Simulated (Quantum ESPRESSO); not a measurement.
# TbAs: which magnetic order is lowest

Aim: find out which collinear order of TbAs costs least.

Program: Quantum ESPRESSO 7.5. Level of theory: PBE with U = 6 eV on Tb f (atomic projectors); plane waves with SSSP 1.3 efficiency PBE potentials, no spin-orbit coupling. Results are calculated unless marked as measured.

### 1. The structure

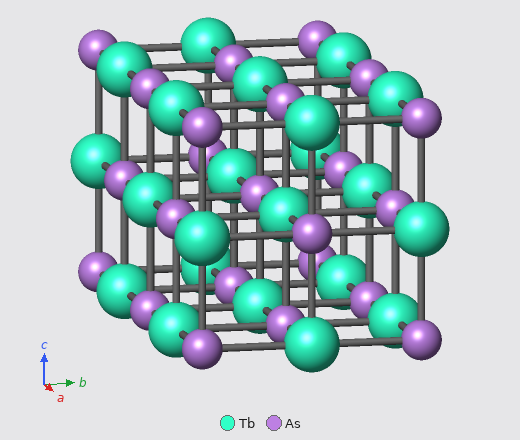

Start, viewed slightly off an axis; terbium teal, arsenic purple. 2×1×1 cells are drawn. This picture shows the conventional cell, with its axes. Some periodic images of atoms are drawn too.

Coordinates:

```cif
data_structure
_symmetry_space_group_name_H-M 'P 1'
_symmetry_Int_Tables_number 1
_cell_length_a 4.1182
_cell_length_b 4.1182
_cell_length_c 4.1182
_cell_angle_alpha 60.000
_cell_angle_beta 60.000
_cell_angle_gamma 60.000
_cell_volume 49.39
loop_
_atom_site_label
_atom_site_type_symbol
_atom_site_fract_x
_atom_site_fract_y
_atom_site_fract_z
_atom_site_occupancy
Tb1 Tb 0.50000 0.50000 0.50000 1
As2 As 0.00000 0.00000 0.00000 1
```

The cell comes from the Crystallography Open Database.

### 2. Run 1, typed as ferro +

The signs are those of the starting moments on the seeded atoms, the atoms that are given a moment.

Contents of pw.in:

```
&CONTROL
  calculation = 'scf'
  prefix = 'pwscf'
  outdir = './tmp'
  pseudo_dir = './pseudo'
  disk_io = 'nowf'
/
&SYSTEM
  ibrav = 0
  nat = 2
  ntyp = 2
  ecutwfc = 50
  ecutrho = 400
  nbnd = 22
  occupations = 'smearing'
  smearing = 'fd'
  degauss = 0.00367493
  nspin = 2
  starting_magnetization(1) = 0.3158
  starting_magnetization(2) = 0
/
&ELECTRONS
  conv_thr = 4d-09
  electron_maxstep = 150
  mixing_beta = 0.3
/
ATOMIC_SPECIES
Tb    158.9254 Tb.paw.z_19.atompaw.wentzcovitch.v1.2.upf
As     74.9216 As.pbe-n-rrkjus_psl.0.2.UPF
CELL_PARAMETERS angstrom
   0.0000000000    2.9120000000    2.9120000000
   2.9120000000    0.0000000000    2.9120000000
   2.9120000000    2.9120000000    0.0000000000
ATOMIC_POSITIONS crystal
Tb      0.5000000000    0.5000000000    0.5000000000
As      0.0000000000    0.0000000000    0.0000000000
K_POINTS automatic
8 8 8 0 0 0
HUBBARD {atomic}
U Tb-4f 6.0000
```

Launch:

```bash
$ OMP_NUM_THREADS=1 mpirun -n 2 pw.x -nk 2 -in pw.in > pw.out
```

The program printed:

```text
Program PWSCF v.7.5 starts

     file Tb.paw.z_19.atompaw.wentzcovitch.v1.2.upf: wavefunction(s)  6S 0P 5D 0D 4F 0F renormalized
     Message from routine setup:
     using ibrav=0 with symmetry is DISCOURAGED, use correct ibrav instead

     K-points division:     npool     =       2
     Subspace diagonalization in iterative solution of the eigenvalue problem:

     G-vector sticks info
     --------------------
     sticks:   dense  smooth     PW     G-vecs:    dense   smooth      PW
     Sum        1663     847    253                45071    16049    2685

     Using Slab Decomposition

     bravais-lattice index     =            0
     lattice parameter (alat)  =       7.7823  a.u.
     unit-cell volume          =     333.2734 (a.u.)^3
     number of atoms/cell      =            2
     number of atomic types    =            2
     number of electrons       =        24.00
     number of Kohn-Sham states=           22
     kinetic-energy cutoff     =      50.0000  Ry
     charge density cutoff     =     400.0000  Ry
     scf convergence threshold =      4.0E-09
     mixing beta               =       0.3000
     number of iterations used =            8  plain     mixing
     Exchange-correlation= PBE
                           (   1   4   3   4   0   0   0)
     Hubbard projectors: atomic
     Hubbard parameters of DFT+U (Dudarev formulation) in eV:
     U(Tb-4f) =  6.0000

     Internal variables: lda_plus_u =T, lda_plus_u_kind = 0

     Internal variables: orbital_resolved =F, hub_pot_fix =F, apply_U = F

     celldm(1)=   7.782251  celldm(2)=   0.000000  celldm(3)=   0.000000
     celldm(4)=   0.000000  celldm(5)=   0.000000  celldm(6)=   0.000000

     crystal axes: (cart. coord. in units of alat)
               a(1) = (   0.000000   0.707107   0.707107 )
               a(2) = (   0.707107   0.000000   0.707107 )
               a(3) = (   0.707107   0.707107   0.000000 )

     reciprocal axes: (cart. coord. in units 2 pi/alat)
               b(1) = ( -0.707107  0.707107  0.707107 )
               b(2) = (  0.707107 -0.707107  0.707107 )
               b(3) = (  0.707107  0.707107 -0.707107 )

     PseudoPot. # 1 for Tb read from file:
     Tb.paw.z_19.atompaw.wentzcovitch.v1.2.upf
     Pseudo is Projector augmented-wave + core cor, Zval = 19.0
     Generated using ATOMPAW code
     Shape of augmentation charge: BESSEL
     Using radial grid of 1111 points,  8 beta functions with:
                l(1) =   0
                l(2) =   0
                l(3) =   1
                l(4) =   1
                l(5) =   2
                l(6) =   2
                l(7) =   3
                l(8) =   3
     Q(r) pseudized with 0 coefficients

     PseudoPot. # 2 for As read from file:
     As.pbe-n-rrkjus_psl.0.2.UPF
     Pseudo is Ultrasoft + core correction, Zval =  5.0
     Generated using "atomic" code by A. Dal Corso  v.5.0.99 svn rev. 10869
     Using radial grid of 1209 points,  4 beta functions with:
                l(1) =   0
                l(2) =   0
                l(3) =   1
                l(4) =   1
     Q(r) pseudized with 0 coefficients

     atomic species   valence    mass     pseudopotential
     Tb               19.00   158.92540     Tb( 1.00)
     As                5.00    74.92160     As( 1.00)

     Starting magnetic structure
     atomic species   magnetization
     Tb              0.316
     As              0.000

     48 Sym. Ops., with inversion, found

   Cartesian axes

     site n.     atom                  positions (alat units)
         1        Tb     tau(   1) = (   0.7071068   0.7071068   0.7071068  )
         2        As     tau(   2) = (   0.0000000   0.0000000   0.0000000  )

     number of k points=    29  Fermi-Dirac smearing, width (Ry)=  0.0037
                       cart. coord. in units 2pi/alat
        k(    1) = (   0.0000000   0.0000000   0.0000000), wk =   0.0019531
        k(    2) = (   0.0883883   0.0883883  -0.0883883), wk =   0.0156250
        k(    3) = (   0.1767767   0.1767767  -0.1767767), wk =   0.0156250
        k(    4) = (   0.2651650   0.2651650  -0.2651650), wk =   0.0156250
        k(    5) = (  -0.3535534  -0.3535534   0.3535534), wk =   0.0078125
        [... 24 further k-points ...]

     Dense  grid:    45071 G-vectors     FFT dimensions: (  50,  50,  50)

     Smooth grid:    16049 G-vectors     FFT dimensions: (  36,  36,  36)

     Generating pointlists ...
     new r_m :   0.2917 (alat units)  2.2699 (a.u.) for type    1
     new r_m :   0.2917 (alat units)  2.2699 (a.u.) for type    2

     Initial potential from superposition of free atoms

     starting charge      23.9953, renormalised to      24.0000

     STARTING HUBBARD OCCUPATIONS:

     =================== HUBBARD OCCUPATIONS ===================
     ------------------------ ATOM    1 ------------------------
     Tr[ns(  1)] (up, down, total) =   7.00000  1.00000  8.00000
     Atomic magnetic moment for atom   1 =   6.00000
     [... lines left out ...]
     Number of occupied Hubbard levels =    8.0000

     Atomic wfc used for Hubbard projectors are NOT orthogonalized

     Starting wfcs are   36 randomized atomic wfcs
     Checking if some PAW data can be deallocated...

     Self-consistent Calculation

     iteration #  1     ecut=    50.00 Ry     beta= 0.30
     Davidson diagonalization with overlap
     ethr =  1.00E-02,  avg # of iterations =  6.2

     =================== HUBBARD OCCUPATIONS ===================
     ------------------------ ATOM    1 ------------------------
     Tr[ns(  1)] (up, down, total) =   7.01327  0.64098  7.65425
     Atomic magnetic moment for atom   1 =   6.37230
     [... lines left out ...]
     Number of occupied Hubbard levels =    7.6542

     total energy              =    -746.83605236 Ry
     estimated scf accuracy    <       0.45423262 Ry

     total magnetization       =     6.64 Bohr mag/cell
     absolute magnetization    =     6.82 Bohr mag/cell

     iteration #  2     ecut=    50.00 Ry     beta= 0.30
     Davidson diagonalization with overlap
     ethr =  1.89E-03,  avg # of iterations =  1.6

     total energy              =    -746.76689653 Ry
     estimated scf accuracy    <       1.39405674 Ry

     total magnetization       =     5.29 Bohr mag/cell
     absolute magnetization    =     5.29 Bohr mag/cell

     iteration #  3     ecut=    50.00 Ry     beta= 0.30
     Davidson diagonalization with overlap
     ethr =  1.89E-03,  avg # of iterations =  1.0

     total energy              =    -747.01785198 Ry
     estimated scf accuracy    <       0.18559702 Ry

     total magnetization       =     6.46 Bohr mag/cell
     absolute magnetization    =     6.64 Bohr mag/cell

     [... further iterations left out ...]

     iteration # 10     ecut=    50.00 Ry     beta= 0.30
     Davidson diagonalization with overlap
     ethr =  4.85E-09,  avg # of iterations =  2.2

     total energy              =    -747.04367811 Ry
     estimated scf accuracy    <       0.00000058 Ry

     total magnetization       =     6.07 Bohr mag/cell
     absolute magnetization    =     6.14 Bohr mag/cell

     iteration # 11     ecut=    50.00 Ry     beta= 0.30
     Davidson diagonalization with overlap
     ethr =  2.42E-09,  avg # of iterations =  1.5

     total energy              =    -747.04367817 Ry
     estimated scf accuracy    <       0.00000035 Ry

     total magnetization       =     6.07 Bohr mag/cell
     absolute magnetization    =     6.14 Bohr mag/cell

     iteration # 12     ecut=    50.00 Ry     beta= 0.30
     Davidson diagonalization with overlap
     ethr =  1.46E-09,  avg # of iterations =  1.1

     total energy              =    -747.04367819 Ry
     estimated scf accuracy    <       0.00000004 Ry

     total magnetization       =     6.07 Bohr mag/cell
     absolute magnetization    =     6.14 Bohr mag/cell

     iteration # 13     ecut=    50.00 Ry     beta= 0.30
     Davidson diagonalization with overlap
     ethr =  1.66E-10,  avg # of iterations =  2.0

     Magnetic moment per site  (integrated on atomic sphere of radius R)
     atom   1 (R=0.292)  charge= 16.4074  magn=  6.0443
     atom   2 (R=0.292)  charge=  3.9198  magn= -0.0326

     End of self-consistent calculation

     =================== HUBBARD OCCUPATIONS ===================
     ------------------------ ATOM    1 ------------------------
     Tr[ns(  1)] (up, down, total) =   7.01444  1.03780  8.05224
     Atomic magnetic moment for atom   1 =   5.97664
     [... lines left out ...]
     Number of occupied Hubbard levels =    8.0522

     [... lines left out ...]
     the Fermi energy is    11.2526 ev

!    total energy              =    -747.04367820 Ry
     estimated scf accuracy    <          7.0E-10 Ry
     smearing contrib. (-TS)   =      -0.00574748 Ry
     internal energy E=F+TS    =    -747.03793073 Ry

     The total energy is F=E-TS. E is the sum of the following terms:
     one-electron contribution =    -143.76963320 Ry
     hartree contribution      =      85.13409171 Ry
     xc contribution           =     -35.10235172 Ry
     ewald contribution        =    -179.61550312 Ry
     Hubbard energy            =       0.14808816 Ry
     one-center paw contrib.   =    -473.83262254 Ry

     total magnetization       =     6.07 Bohr mag/cell
     absolute magnetization    =     6.14 Bohr mag/cell

     convergence has been achieved in  13 iterations

=------------------------------------------------------------------------------=
   JOB DONE.
=------------------------------------------------------------------------------=
```

Wall time 45 s (2 MPI ranks of Arm Neoverse V2, shared host); peak memory 0.63 GiB.

Spin moment in the atom's sphere by atom:

| atom | spin moment in the atom's sphere (μB) |
| --- | --- |
| Tb1 | 6.04 |
| As2 | -0.03 |

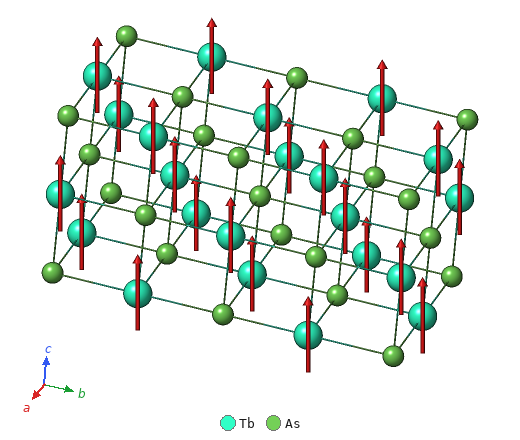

Spin moment in the atom's sphere as arrows, the longest 6.04 μB. Up and down stand for the sign. Arrows give size and sign along the axis of quantisation, drawn up and down the page. 1×2×1 conventional cells are drawn. Some periodic images of atoms are drawn too.

This step gave:

| Quantity | Value |
| --- | --- |
| smearing term TS | 0.07820 eV |
| magnetization | 6.074 μB |
| absolute magnetization | 6.143 μB |
| final state | ferromagnetic |

[end of part 1 of 2]

[Logs and program files are shortened in this print: banners, set-up blocks, solver, clock and traceback lines can be left out without a mark of their own.]

[Logs are printed without paths, hosts, clocks, repeated set-up lines and the standing remarks that a program may print on its own settings, such as how far it seeks lower states.]

[Hosts, paths, dates, database ids (printed as entryN), source tags and the programs' standing remarks are cut or masked in the printed files.]

[Where a cell is said to come from a database of computed structures, the database is the Materials Project.]
